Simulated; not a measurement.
# BaO: infrared lines

BaO, hexagonal, space group P6₃/mmc (No. 194), a = 3.703 Å and c = 6.472 Å. The modes were computed with LDA from force constants that density-functional perturbation theory gave on 3 × 3 × 2 wavevectors (a plane-wave cutoff of 420 eV and 9 × 9 × 4 k-points), at the computed lattice constants. Each line is drawn with a width of 8 cm⁻¹, chosen for the plot; the lines are those of transverse modes, and the longitudinal ones of polar modes lie higher.

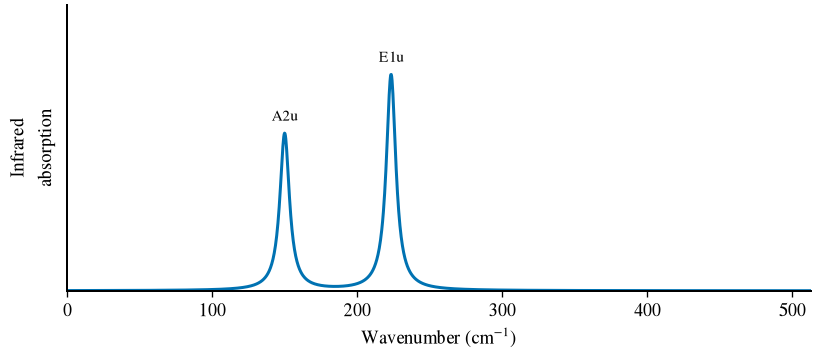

The primitive cell has four atoms, so there are 9 optical modes at the zone centre; they fall on six frequencies. The strongest infrared line is the E1u one at 223.5 cm⁻¹.

| frequency (cm⁻¹) | modes | infrared (strongest = 100) |
| --- | --- | --- |
| 86.3 | 2 | 0 |
| 150.1 | 1 | 73 |
| 173.6 | 2 | 0 |
| 175.4 | 1 | 0 |
| 223.5 | 2 | 100 |
| 440.3 | 1 | 0 |

This is not the usual form of BaO, which has the space group Fm3̄m.

Run time: 5.9 min on 2 threads of Intel Xeon Platinum 8488C (Sapphire Rapids), shared host (DFPT phonons, LDA, BaO, 4 atoms, k-mesh 9×9×4, cutoff 420 eV, q-mesh 3×3×2).
